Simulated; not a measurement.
**Field-gradient calculation of MoTe2 (part 1 of 2)**

MoTe2 (P2₁/m, 12 atoms in the cell), computed with DFT, PBE, plane waves, PAW, no spin polarisation.

The structure derives from an entry of the Crystallography Open Database. Figures and captions count atoms from 1; the log counts them from 0 in places.

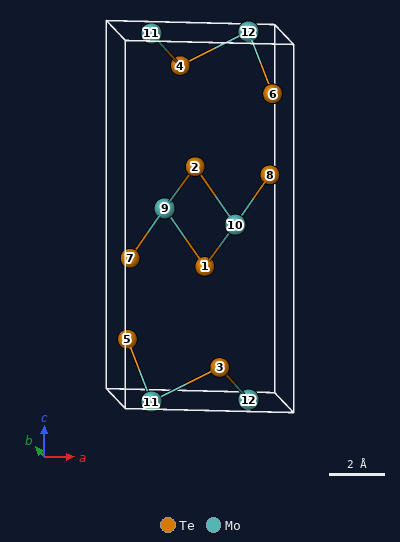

Figure 1. The structure (ball-and-stick view of the cell of the calculation, seen slightly off an axis; atoms are numbered from 1 in the order of the input).

**Input**
```yaml
crystal:
  lattice:
    - [6.33, 0.0, 0.0]
    - [0.0, 3.469, 0.0]
    - [-0.9467947088, 0.0, 13.8276237937]
  atoms:
    - { symbol: Te, position: [0.5568, 0.75, 0.3516] }
    - { symbol: Te, position: [0.4432, 0.25, 0.6484] }
    - { symbol: Te, position: [0.5888, 0.25, 0.1045] }
    - { symbol: Te, position: [0.4112, 0.75, 0.8955] }
    - { symbol: Te, position: [0.097, 0.75, 0.1486] }
    - { symbol: Te, position: [0.903, 0.25, 0.8514] }
    - { symbol: Te, position: [0.0563, 0.25, 0.3955] }
    - { symbol: Te, position: [0.9437, 0.75, 0.6045] }
    - { symbol: Mo, position: [0.3181, 0.75, 0.5066] }
    - { symbol: Mo, position: [0.6819, 0.25, 0.4934] }
    - { symbol: Mo, position: [0.1833, 0.25, 0.0074] }
    - { symbol: Mo, position: [0.8167, 0.75, 0.9926] }
kpoints:
  mp_grid: { grid: [7, 13, 4] }
scf:
  occupations: { method: methfessel_paxton, width: 0.001 }
hamiltonian:
  xc: pbe
  pseudopotentials: { kind: paw }
output:
  forces: true
  stress: true
  populations: true
  efg: { quadrupole_moments_barn: { Mo: -0.022 }, contact_densities: true }
  write_density: true
  write_potential: true
  elf: true
  volumetric_format: npy
```

Run on 4 threads of Intel Xeon @ 2.90GHz (Ice Lake), 64 GiB of memory available, shared host.

Command:
```bash
dft run input.yaml --threads 4 --pin off --max-ram 8192MiB --backend cpu --events-out ev --progress --plain --runs-dir out
```

**What the program printed**
```
Mo, Te: output.efg is read without spin–orbit coupling, which moves field gradients at and beside such atoms by some per cent and up to a factor of two; PAW files take it under magnetization.noncollinear and magnetization.spin_orbit
Engine: dft, x86_64-unknown-linux-gnu
Pseudopotentials: kind: paw
Pseudopotential: Te, paw, valence charge 16, recommended cutoff 420 eV (normal), Te.paw
Pseudopotential: Mo, paw, valence charge 14, recommended cutoff 420 eV (normal), Mo.paw
Functional definition: PBE
  parameter kappa = 0.804
  parameter beta = 0.06672455060314922
  exchange = pbe_x(kappa = kappa, mu = beta*pi^2/3)
  correlation = pbe_c(beta = beta)
Crystal: 12 atoms, lattice volume = 303.638 Å³
Basis set: ecut = 420 eV, 5919 PW (Γ), exchange–correlation on 90×48×192 points (8 copies of the dense FFT grid, shifted against one another)
Bands: 111, of which v1, the nominal top of the filled ones, is band 92 counted from 1 (91 counted from 0)
Symmetry: 4 space group operations
Space group: P21/m (ITA 11), of the structure as read, at distance tolerance 6.7e-5 Å
k-points: 105 of 364
Non-local potential: Te, projectors of the file, l = 0: 2, l = 1: 2, l = 2: 2, l = 3: 2
Non-local potential: Mo, projectors of the file, l = 0: 3, l = 1: 2, l = 2: 2, l = 3: 1
PAW form: soft (Blöchl's): semilocal exchange-correlation on the pseudo side does not see the compensation charge
PAW one-centre angular grid: Te, 590 points (default); XC on 64 Gauss nodes
PAW one-centre angular grid: Mo, 590 points (default); XC on 64 Gauss nodes
Initial density: superposition of atomic densities (neutral atoms: chi_scale 0, normalization atom), corrected by the library's trained network
Initial wavefunctions: pseudopotential atomic-orbital guess
Functional: x = pbe(κ = 0.804, μ = 0.2195149727645171), c = pbe(β = 0.06672455060314922)
SCF iter   1: F=—  HF=-75666.595801 eV  |F-HF|=—  |Δ(HF+E_count)|=         —  Δρ=4.61e-3  dr2=7.33e-2  ethr=1.77e-3  ⟨swp⟩=6.1  Hψ=41991  notcnv=0  defer=227
preconditioner: auto → LDOS  [insulator: Δε(μ)=0.003 eV  Ē_g=7.237 eV  σ=0.001 eV  W_gap=0.50  n_scr=82 (ndim 8)  ℏωp=18.1 eV  f_vac=0.028  D(μ)=18.59/eV (n_scr^D=184)  ε∞_Penn≈7.2  β→1.0]
SCF iter   2: F=—  HF=-75666.607449 eV  |F-HF|=—  |Δ(HF+E_count)|=   1.16e-2  S|Δr|=    0.00e0  Δρ=1.70e-3  dr2=1.56e-2  ethr=3.98e-5  ⟨swp⟩=2.9  Hψ=18194  notcnv=0  defer=1391
SCF iter   3: F=—  HF=-75666.606770 eV  |F-HF|=—  |Δ(HF+E_count)|=   6.78e-4  S|Δr|=    0.00e0  Δρ=7.58e-4  dr2=3.30e-3  ethr=8.48e-6  ⟨swp⟩=3.1  Hψ=16572  notcnv=0  defer=1391
SCF iter   4: F=—  HF=-75666.606433 eV  |F-HF|=—  |Δ(HF+E_count)|=   3.37e-4  S|Δr|=    0.00e0  Δρ=5.02e-4  dr2=3.49e-3  ethr=1.79e-6  ⟨swp⟩=3.1  Hψ=20543  notcnv=0  defer=1391
SCF iter   5: F=—  HF=-75666.606198 eV  |F-HF|=—  |Δ(HF+E_count)|=   2.35e-4  S|Δr|=    0.00e0  Δρ=8.99e-5  dr2=3.64e-5  ethr=1.79e-6  ⟨swp⟩=2.0  Hψ=12040  notcnv=0  defer=1391
SCF iter   6: F=—  HF=-75666.606212 eV  |F-HF|=—  |Δ(HF+E_count)|=   1.43e-5  S|Δr|=    0.00e0  Δρ=3.82e-5  dr2=1.98e-5  ethr=1.98e-8  ⟨swp⟩=2.0  Hψ=20270  notcnv=0  defer=1391
SCF iter   7: F=—  HF=-75666.606213 eV  |F-HF|=—  |Δ(HF+E_count)|=   8.45e-7  S|Δr|=    0.00e0  Δρ=2.51e-5  dr2=1.18e-5  ethr=1.08e-8  ⟨swp⟩=1.7  Hψ=10616  notcnv=0  defer=1391
SCF iter   8: F=—  HF=-75666.606213 eV  |F-HF|=—  |Δ(HF+E_count)|=   9.92e-9  S|Δr|=    0.00e0  Δρ=1.85e-5  dr2=7.11e-6  ethr=6.40e-9  ⟨swp⟩=1.0  Hψ=10287  notcnv=0  defer=1391
SCF iter   9: F=—  HF=-75666.606213 eV  |F-HF|=—  |Δ(HF+E_count)|=   1.62e-7  S|Δr|=    0.00e0  Δρ=4.93e-6  dr2=2.57e-7  ethr=3.86e-9  ⟨swp⟩=1.0  Hψ=10267  notcnv=0  defer=1391
SCF iter  10: F=-75666.606213 eV  HF=-75666.606213 eV  |F-HF|=6.50e-8  |Δ(HF+E_count)|=   2.02e-8  S|Δr|=    0.00e0  Δρ=2.69e-6  dr2=7.59e-8  ethr=5.43e-11  ⟨swp⟩=15.0  Hψ=79566  notcnv=0
SCF 1 converged in 10 iterations: F = -75666.606213 eV  dr2 = 7.59e-8
  greatest PAW one-centre occupation: 0.998 electrons in one spin orbital (limit 2), on the Mo atom at site 11 (counted from 0), in its partial waves of l = 0
```

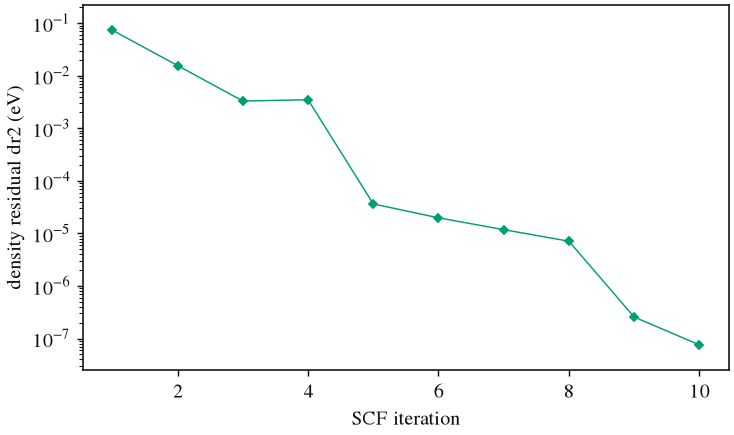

Figure 2. Convergence of the self-consistent field: density residual dr2 against the SCF iteration. The residual falls almost steadily, with no more than small rises.

```
SCF converged after 10 iterations
Stability not checked: this state was not tested for a lower state beside it, because cold or Methfessel-Paxton smearing, or corrected tetrahedra, fill the levels in a way that the test cannot read (fill_not_monotonic; see scf.lower_state_search)
Free energy (F): -75666.606213 eV
Harris-Foulkes:  -75666.606213 eV  (|F-HF|=6.50e-8)
Internal energy: -75666.606210 eV  (E = F + TS)
E sigma→0 (E₀):  -75666.606212 eV
Entropy (-TS):   -0.000003 eV (-0.000 meV/atom)
Fermi energy:    12.534931 eV
Step filling:    the computed levels leave a gap of 0.0001 eV = 0.1 smearing widths at the electron count; against every level under it full and every level over it empty, smearing changes F+E_penalty+E_count by -2.75e-3 meV and its σ→0 estimate by -1.97e-3 meV
--- Per-component energies (eV) ---
  E_band       = -2329.430401
  E_kinetic    = 3217.639384
  E_local      = -15192.855263  (includes V_loc(G=0)·N_el)
  E_nonlocal   = -1906.642170
  E_hartree    = 8463.125671
  E_xc         = -1731.669660
  E_vxc        = -1754.007865  (∫ρ·V_xc dr)
  E_paw        = -50107.122036  (= ΣΔE_a)
  E_vpaw       = -3619.812011  (= ΣTr[D̂ρ^β])
  E_aug_tail   = -0.001293  (compensation charges beyond the density's cutoff)
  E_ewald      = -18409.080843
  E_smearing   = -0.000003  (= −TS)
  E_closure    = 0.000000  (closes the sum)
  Σ components = -75666.606213   (vs F -75666.606213, Δ=0.00e0)
--- Forces (eV/Å), atoms counted from 1 ---
  atom   1  Te     0.00563834     0.00000000    -0.11944552
  atom   2  Te    -0.00563834     0.00000000     0.11944552
  atom   3  Te    -0.05383104     0.00000000     0.03031207
  atom   4  Te     0.05383104     0.00000000    -0.03031207
  atom   5  Te     0.00215834     0.00000000     0.15811745
  atom   6  Te    -0.00215834     0.00000000    -0.15811745
  atom   7  Te    -0.08048115     0.00000000    -0.08126659
  atom   8  Te     0.08048115     0.00000000     0.08126659
  atom   9  Mo     0.23317269     0.00000000     0.02119388
  atom  10  Mo    -0.23317269     0.00000000    -0.02119388
  atom  11  Mo    -0.14257094     0.00000000     0.00535837
  atom  12  Mo     0.14257094     0.00000000    -0.00535837
  max |Σ_I F_I| component: 4.34e-18 eV/Å
--- Stress (GPa, compression-positive) ---
        2.650773       0.000000       0.087006
        0.000000       2.518278       0.000000
        0.087006       0.000000       2.478097
  P = ⅓ Tr σ = 2.5490 GPa (25.490 kbar)
--- PAW observables at the nuclei: V_zz in 10²¹ V/m², potentials from the cell's mean, atoms counted from 1 ---
  atom   1  Te V_zz =   -16.591290   η = 0.6525   by run symmetry: allowed
            electrostatic potential = -8651.477652 V   contact ρ = 1468744.518884 e/Å³
  atom   2  Te V_zz =   -16.591290   η = 0.6525   by run symmetry: allowed
            electrostatic potential = -8651.477652 V   contact ρ = 1468744.518884 e/Å³
  atom   3  Te V_zz =   +21.115831   η = 0.5372   by run symmetry: allowed
            electrostatic potential = -8651.581821 V   contact ρ = 1468742.357578 e/Å³
  atom   4  Te V_zz =   +21.115831   η = 0.5372   by run symmetry: allowed
            electrostatic potential = -8651.581821 V   contact ρ = 1468742.357578 e/Å³
  atom   5  Te V_zz =   -17.056634   η = 0.5680   by run symmetry: allowed
            electrostatic potential = -8651.510742 V   contact ρ = 1468745.302438 e/Å³
  atom   6  Te V_zz =   -17.056634   η = 0.5680   by run symmetry: allowed
            electrostatic potential = -8651.510742 V   contact ρ = 1468745.302438 e/Å³
  atom   7  Te V_zz =   +21.095497   η = 0.5211   by run symmetry: allowed
            electrostatic potential = -8651.552000 V   contact ρ = 1468742.597840 e/Å³
  atom   8  Te V_zz =   +21.095497   η = 0.5211   by run symmetry: allowed
            electrostatic potential = -8651.552000 V   contact ρ = 1468742.597840 e/Å³
  atom   9  Mo V_zz =    -6.959481   η = 0.9071   by run symmetry: allowed   C_q = +3.7021 MHz
            electrostatic potential = -6354.068389 V   contact ρ = 595248.154778 e/Å³
  atom  10  Mo V_zz =    -6.959481   η = 0.9071   by run symmetry: allowed   C_q = +3.7021 MHz
            electrostatic potential = -6354.068389 V   contact ρ = 595248.154778 e/Å³
  atom  11  Mo V_zz =    -7.185592   η = 0.8661   by run symmetry: allowed   C_q = +3.8224 MHz
            electrostatic potential = -6354.089818 V   contact ρ = 595248.264028 e/Å³
  atom  12  Mo V_zz =    -7.185592   η = 0.8661   by run symmetry: allowed   C_q = +3.8224 MHz
            electrostatic potential = -6354.089818 V   contact ρ = 595248.264028 e/Å³
--- Band table (eV; the first three rows and the last of 105) ---
  k-point 0: bands = ["-48.5802", "-48.5592", "-48.5236", "-48.5012", "-24.5516", "-24.5448", "-24.5353", "-24.5348", "-24.5229", "-24.5156", "-24.5080", "-24.5050", "-24.5042", "-24.5017", "-24.4926", "-24.4789", "-24.4789", "-24.4720", "-24.4714", "-24.4689", "-24.4643", "-24.4504", "-24.4464", "-24.4423", "-24.4418", "-24.4394", "-24.4289", "-24.4268", "-24.4159", "-24.4120", "-24.4005", "-24.3988", "-24.3969", "-24.3883", "-24.3686", "-24.3582", "-24.3569", "-24.3508", "-24.3426", "-24.3386", "-24.3270", "-24.3194", "-24.3116", "-24.3073", "-22.8271", "-22.8083", "-22.7368", "-22.7186", "-22.7174", "-22.6975", "-22.5825", "-22.5596", "-22.5584", "-22.5341", "-22.4116", "-22.3871", "-0.6965", "-0.3767", "0.2141", "0.7355", "1.1667", "1.3599", "1.3639", "1.6085", "6.5500", "6.7196", "6.8552", "7.4056", "7.8521", "8.0097", "8.2546", "8.4049", "9.0108", "9.9029", "9.9157", "9.9932", "10.0044", "10.0425", "10.1683", "10.4919", "10.6661", "10.6873", "11.0812", "11.2324", "11.5646", "11.7762", "11.8839", "12.0041", "12.0732", "12.3883", "12.5961", "12.6225", "12.9373", "13.1829", "13.4061", "13.4992", "13.6135", "14.2743", "14.5172", "14.5392", "14.7413", "15.1875", "15.4792", "15.4874", "15.6623", "15.8039", "15.9453", "16.1054", "17.0447", "17.1759", "17.5738"]
  k-point 1: bands = ["-48.5802", "-48.5592", "-48.5236", "-48.5012", "-24.5516", "-24.5448", "-24.5353", "-24.5348", "-24.5229", "-24.5156", "-24.5080", "-24.5050", "-24.5042", "-24.5017", "-24.4926", "-24.4789", "-24.4789", "-24.4720", "-24.4714", "-24.4689", "-24.4643", "-24.4504", "-24.4464", "-24.4423", "-24.4418", "-24.4394", "-24.4289", "-24.4268", "-24.4159", "-24.4120", "-24.4005", "-24.3988", "-24.3969", "-24.3883", "-24.3686", "-24.3583", "-24.3569", "-24.3508", "-24.3426", "-24.3386", "-24.3270", "-24.3194", "-24.3116", "-24.3074", "-22.8271", "-22.8083", "-22.7368", "-22.7186", "-22.7174", "-22.6975", "-22.5825", "-22.5596", "-22.5584", "-22.5341", "-22.4116", "-22.3871", "-0.6645", "-0.4482", "0.3147", "0.6748", "1.1720", "1.2571", "1.4720", "1.5957", "6.5825", "6.7886", "6.8409", "7.4543", "7.6478", "7.7891", "8.3206", "8.6093", "9.1219", "9.9146", "9.9321", "9.9793", "10.0069", "10.0402", "10.0690", "10.5147", "10.6072", "10.7348", "11.0726", "11.1776", "11.6115", "11.7929", "11.8601", "11.8759", "12.2488", "12.4147", "12.5753", "12.5799", "12.9432", "13.1193", "13.4148", "13.4921", "13.7645", "14.2998", "14.4744", "14.5427", "14.6991", "14.8861", "15.5611", "15.6690", "15.7215", "15.8036", "15.8991", "16.0245", "17.0674", "17.3824", "17.5400"]
```

Run time: the run behind this (12 atoms in its input) needed 59 s of wall time on 4 threads of Intel Xeon Platinum 8375C (Ice Lake). The machine was shared, so the time is rough. The program was a development build.
